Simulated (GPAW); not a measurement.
**Second-order optical response of GaAs**

Aim: the second-order susceptibility of GaAs, which has no centre of inversion.

Method: DFT, LDA, plane-wave PAW (GPAW data sets), scalar-relativistic, independent-particle second-harmonic generation, in GPAW 26.7.0.

## (1) The starting structure

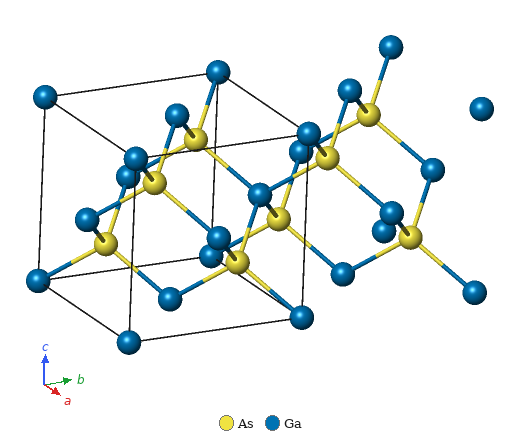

The cell as given, slightly off an axis (arsenic yellow, gallium blue). 1×2×1 cells are drawn. This picture shows the conventional cell, with its axes. Bonds to atoms that aren't drawn are left out. Some periodic images of atoms are drawn too.

## (2) Ground state

The self-consistent density comes first; it also tells whether there is a gap, which decides the occupations and the need for a Drude term.

This step: DFT, LDA, plane-wave PAW (GPAW data sets), scalar-relativistic, ground state (GPAW 26.7.0).

gs.py reads:

```python
from ase import Atoms
from ase.dft.bandgap import bandgap
from gpaw import GPAW, PW, FermiDirac

atoms = Atoms(['As', 'Ga'],
              cell=[[0.000000000000, 2.826850000000, 2.826850000000],
                    [2.826850000000, 0.000000000000, 2.826850000000],
                    [2.826850000000, 2.826850000000, 0.000000000000]],
              scaled_positions=[[0.750000000000, 0.750000000000, 0.750000000000],
                                [0.000000000000, 0.000000000000, 0.000000000000]],
              pbc=[True, True, True])
atoms.calc = GPAW(mode=PW(500), xc='LDA', kpts={'size': (7, 7, 7), 'gamma': True},
                  occupations=FermiDirac(0.05), maxiter=150, txt='gs.txt')
print('energy (eV)', atoms.get_potential_energy())
print('Fermi level (eV)', atoms.calc.get_fermi_level())
print('valence electrons', atoms.calc.get_number_of_electrons())
print('gap (eV)', bandgap(atoms.calc, output=None)[0])
print('direct gap (eV)', bandgap(atoms.calc, direct=True, output=None)[0])
atoms.calc.write('gs.gpw')
```

On the command line:

```
> OMP_NUM_THREADS=1 python gs.py
```

Numbers of over 12 decimals in the logs are rounded to 6 here.

Output:

```text
__  _  _
 | _ |_)|_||  |
 |__||  | ||/\| - 26.7.0

Versions:
  Python: 3.12.14
  ASE:    3.29.0
  Numpy:  2.5.5
  Scipy:  1.18.1
  Libxc:  7.0.0

Input parameters:
  mode=PW(ecut=500.0),
  kpts=MonkhorstPack(size=(7, 7, 7), gamma=True),
  maxiter=150,
  occupations=Occupations(name='fermi-dirac', width=0.05, fixmagmom=False),
  xc=XC(name='LDA')

Diagonalizing LCAO Hamiltonian
Converting LCAO to pw mode

[...]
|          1 |         4.613 |     1.970 |
|          2 |         4.613 |     1.970 |
[...]
|          6 |         8.336 |     0.000 |
|          7 |         8.336 |     0.000 |

Gap: 0.361 eV
Transition (v -> c):
  (s=0, k=0, n=3, [0.00, 0.00, 0.00]) -> (s=0, k=0, n=4, [0.00, 0.00, 0.00])
No difference between direct/indirect transitions

--- standard output ---
energy (eV) -9.602903
Fermi level (eV) 4.822541
valence electrons 8.0
gap (eV) 0.361257
direct gap (eV) 0.361257
[key lines of the parts left out:]
Converged in 8 steps
Free energy:      -9.602965
dipole moment: (-11.038551, -11.038551, -11.038551)  # |e|*Ang
```

The job ended after 3.6 s (1 thread of Arm Neoverse V2, shared host; peak memory 0.13 GiB).

This step gave:

| Item | Value |
| --- | --- |
| energy | -9.603 eV |
| Fermi energy | 4.823 eV |
| gap on the k-mesh | 0.3613 eV |
| direct gap on the mesh | 0.3613 eV |
| electrons | 8 |

There is a gap, 0.36 eV on this mesh (points off the mesh can give less).

## (3) Momentum matrix elements

Second-order sums need momentum matrix elements between all pairs of bands on a mesh that isn't folded by the point group.

This step: DFT, LDA, plane-wave PAW (GPAW data sets), scalar-relativistic, bands at fixed density, momentum matrix elements (GPAW 26.7.0).

nlo.py reads:

```python
from ase.dft.bandgap import bandgap
from gpaw import GPAW, FermiDirac
from gpaw.nlopt.matrixel import make_nlodata

calc = GPAW('gs.gpw').fixed_density(kpts={'size': (10, 10, 10), 'gamma': False}, nbands=20, convergence={'bands': 14},
                                    occupations=FermiDirac(0.001), symmetry={'point_group': False, 'time_reversal': True}, txt='nlo.txt')
print('gap (eV)', bandgap(calc, output=None)[0])
print('direct gap (eV)', bandgap(calc, direct=True, output=None)[0])
print('top band over the Fermi level (eV)', min(calc.get_eigenvalues(kpt=k)[13] for k in range(len(calc.get_ibz_k_points()))) - calc.get_fermi_level())
calc.write('nlo.gpw', mode='all')
make_nlodata('nlo.gpw', ni=0, nf=14).write('mml.npz')
```

On the command line:

```
> OMP_NUM_THREADS=1 python nlo.py
```

Output:

```text
Diagonalizing LCAO Hamiltonian
Converting LCAO to pw mode
convergence criteria:
- Maximum integral of absolute [eigenst]ate change: 4e-08 eV^2 / valence electron
maximum number of iterations: 150

SCF iterations
|iter     |      energy | eigst |  dens |
|iter:   1||             | +2.39 |       |
|iter:   2||             | +0.93 |       |
|iter:   3||             | -1.48 |       |
|iter:   4||             | -3.29 |       |
|iter:   5||             | -5.24 |       |
|iter:   6||             | -6.75 |       |
|iter:   7||             | -7.81c|       |
SCF steps: 7
  __  _  _
[...]
Versions:
  Python: 3.12.14
  ASE:    3.29.0
  Numpy:  2.5.5
  Scipy:  1.18.1
  Libxc:  7.0.0

Input parameters:
  mode=PW(ecut=500.0),
  convergence={'bands': 14},
  gpts=array([21, 21, 21]),
  kpts=MonkhorstPack(size=(10, 10, 10), gamma=False),
  maxiter=150,
  nbands=20,
  occupations=Occupations(name='fermi-dirac', width=0.001, fixmagmom=False),
  parallel={},
  symmetry=Symmetry(point_group=False),
  xc=XC(name='LDA')

--- standard output ---
gap (eV) 0.954874
direct gap (eV) 0.961729
top band over the Fermi level (eV) 11.647104
At least 0.01 GB of memory is required on master.
Calculating momentum matrix elements for spin channel 0.
4.540086s |----------------------------------------| Time: 2.203s
```

Run time: 2.2 min. Hardware: 1 thread; peak memory 0.49 GiB.

Numbers from this step:

* direct gap on the mesh: 0.9617 eV

## (4) Second-harmonic generation

χ(2) couples two photons to one and vanishes in a crystal with a centre of inversion.

This step: DFT, LDA, plane-wave PAW (GPAW data sets), scalar-relativistic, independent-particle second-harmonic generation (GPAW 26.7.0).

shg.py reads:

```python
import numpy as np
from gpaw.mpi import world
from gpaw.nlopt.basic import NLOData
from gpaw.nlopt.shg import get_shg

nlodata = NLOData.load('mml.npz', comm=world)
w = np.linspace(0.05, 6, 121)
for pol in ['xyz']:
    x = get_shg(nlodata, freqs=w, eta=0.1, pol=pol, eshift=0, gauge='lg', out_name=f'shg_{pol}.npy')
    np.savetxt(f'shg_{pol}.txt', np.c_[w, x[1].real * 1e12, x[1].imag * 1e12], fmt='%.5g', header='eV, Re and Im chi(2) in pm/V')
```

On the command line:

```
> OMP_NUM_THREADS=1 python shg.py
```

Output:

```text

--- standard output ---
Calculating SHG spectrum (in 1 cores).
Calculation in the lg gauge for element xyz.
At least 26.92 MB of memory is required.
11.587858s |----------------------------------------| Time: 5.730s
```

Elapsed: 6.4 s, on 1 thread; peak memory 0.1 GiB.

This step gave:

```
largest chi(2) component at low energy : 579.8 pm/V
largest chi(2) at a resonance          : 1095 pm/V
```

Sum at mesh points, not converged in k. |χ(2)(−2ω;ω,ω)|, xyz against pump photon energy:

| pump photon energy (eV) | \|χ(2)(−2ω;ω,ω)\|, xyz (pm/V) |
| --- | --- |
| 0.5 | 979 |
| 1.0 | 361 |
| 1.5 | 666 |
| 2.0 | 507 |
| 2.5 | 279 |
| 3.0 | 127 |
| 3.5 | 57.2 |
| 4.0 | 189 |
| 4.5 | 117 |
| 5.0 | 45.8 |
| 5.5 | 27.3 |
| 6.0 | 16.2 |

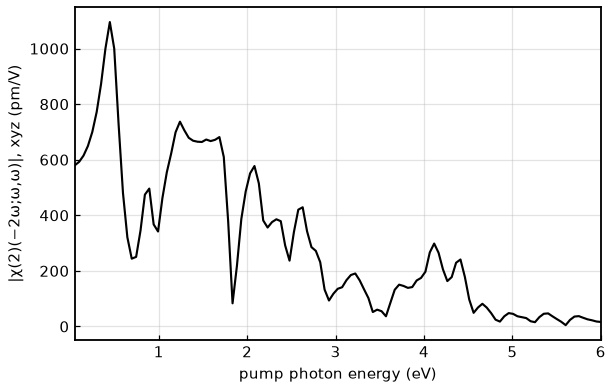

|χ(2)(−2ω;ω,ω)|, xyz against pump photon energy.

## (5) Shift current

Without inversion, absorption moves charge within the cell, which gives a direct current under uniform light.

This step: DFT, LDA, plane-wave PAW (GPAW data sets), scalar-relativistic, independent-particle shift current (GPAW 26.7.0).

shift.py reads:

```python
import numpy as np
from gpaw.mpi import world
from gpaw.nlopt.basic import NLOData
from gpaw.nlopt.shift import get_shift

nlodata = NLOData.load('mml.npz', comm=world)
w = np.linspace(0.0, 8, 121)
for pol in ['xyz']:
    x = get_shift(nlodata, freqs=w, eta=0.2, pol=pol, eshift=0, Etol=0.01, out_name=f'shift_{pol}.npy')
    np.savetxt(f'shift_{pol}.txt', np.c_[w, x[1].real * 1e6], fmt='%.5g', header='eV, sigma in uA/V^2')
```

On the command line:

```
> OMP_NUM_THREADS=1 python shift.py
```

Output:

```text

--- standard output ---
Calculating shift current (in 1 cores).
Calculation for element xyz.
At least 26.92 MB of memory is required.
0.895619s |----------------------------------------| Time: 0.334s
```

The job ended after 1.1 s (1 thread; peak memory 0.1 GiB).

This step gave:

| Item | Value |
| --- | --- |
| largest shift conductivity in size | 50.25 uA/V² |

Sum at mesh points, not converged in k. The shift-current conductivity, xyz by photon energy:

| photon energy (eV) | shift-current conductivity, xyz (uA/V²) |
| --- | --- |
| 0 | 0 |
| 1 | 9.05 |
| 2 | 18.7 |
| 3 | 18.2 |
| 4 | 47.8 |
| 5 | 25.9 |
| 6 | 18.6 |
| 7 | 8.96 |
| 8 | 6.22 |

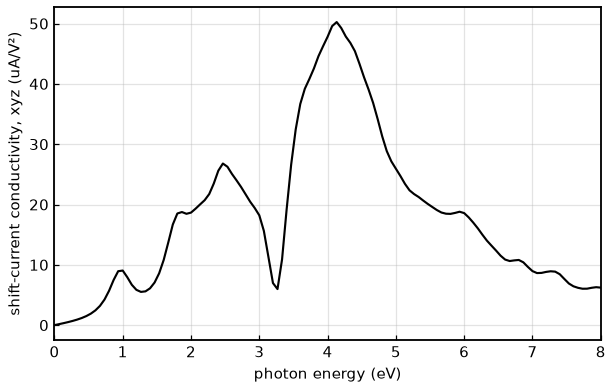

Shift-current conductivity, xyz, plotted against photon energy.

## (6) Scissors in SHG of 1 eV

The gap is opened by hand; the transitions move up and the static response falls.

This step: DFT, LDA, plane-wave PAW (GPAW data sets), scalar-relativistic, independent-particle second-harmonic generation (GPAW 26.7.0).

shg.py reads:

```python
import numpy as np
from gpaw.mpi import world
from gpaw.nlopt.basic import NLOData
from gpaw.nlopt.shg import get_shg

nlodata = NLOData.load('mml.npz', comm=world)
w = np.linspace(0.05, 6, 121)
for pol in ['xyz']:
    x = get_shg(nlodata, freqs=w, eta=0.1, pol=pol, eshift=1, gauge='lg', out_name=f'shg_{pol}.npy')
    np.savetxt(f'shg_{pol}.txt', np.c_[w, x[1].real * 1e12, x[1].imag * 1e12], fmt='%.5g', header='eV, Re and Im chi(2) in pm/V')
```

On the command line:

```
> OMP_NUM_THREADS=1 python shg.py
```

Output:

```text

--- standard output ---
Calculating SHG spectrum (in 1 cores).
Calculation in the lg gauge for element xyz.
At least 26.92 MB of memory is required.
11.753321s |----------------------------------------| Time: 5.756s
```

Elapsed: 6.5 s, on 1 thread; peak memory 0.1 GiB.

This step gave:

- largest chi(2) component at low energy: 197.9 pm/V
- largest chi(2) at a resonance: 537.6 pm/V

The |χ(2)(−2ω;ω,ω)|, xyz by pump photon energy:

| pump photon energy (eV) | \|χ(2)(−2ω;ω,ω)\|, xyz (pm/V) |
| --- | --- |
| 0.5 | 242 |
| 1.0 | 471 |
| 1.5 | 407 |
| 2.0 | 266 |
| 2.5 | 442 |
| 3.0 | 461 |
| 3.5 | 99.5 |
| 4.0 | 91.1 |
| 4.5 | 95.5 |
| 5.0 | 201 |
| 5.5 | 71.5 |
| 6.0 | 35.6 |

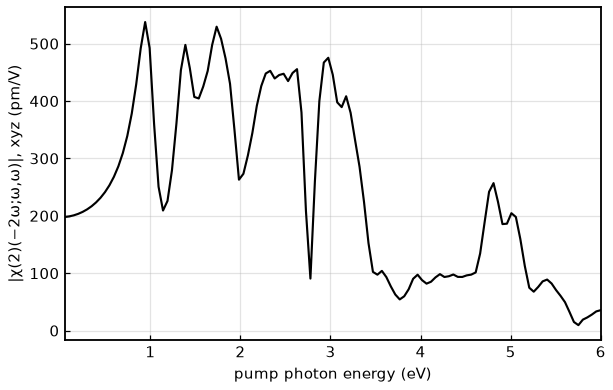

|χ(2)(−2ω;ω,ω)|, xyz against pump photon energy.

The low-energy χ(2) xyz goes from 580 to 198 pm/V, at about the same cost with the bands' step included (this step alone took 6.5 s, against 6.4 s).

## (7) Outcome

| Property | Result |
| --- | --- |
| largest chi(2) component at low energy (second-harmonic generation, xyz) | 580 pm/V |
| largest shift conductivity in size (shift current) | 50.3 uA/V² |
| largest chi(2) component at low energy (scissors in SHG of 1 eV, xyz) | 198 pm/V |

χ(2) at low energy, read on the largest component that both runs hold, moves in “scissors in SHG of 1 eV” (-66 %). The largest component at low energy is 580 pm/V; the highest resonance of the components run reaches 1095 pm/V on the program's fine grid, a height that hangs on mesh and broadening. Heights and fine structure depend on the k-mesh and the broadening typed. These are independent-particle sums without local fields or excitons; the scissors shift is typed, and χ(2) falls as the gap grows.

[Machine, clock and banner lines and Python warnings are left out of the logs.]

[Logs are printed without paths, hosts, clocks, repeated set-up lines and the standing remarks that a program may print on its own settings, such as how far it seeks lower states.]

[Hosts, paths, dates, database ids (printed as entryN), source tags and the programs' standing remarks are cut or masked in the printed files.]
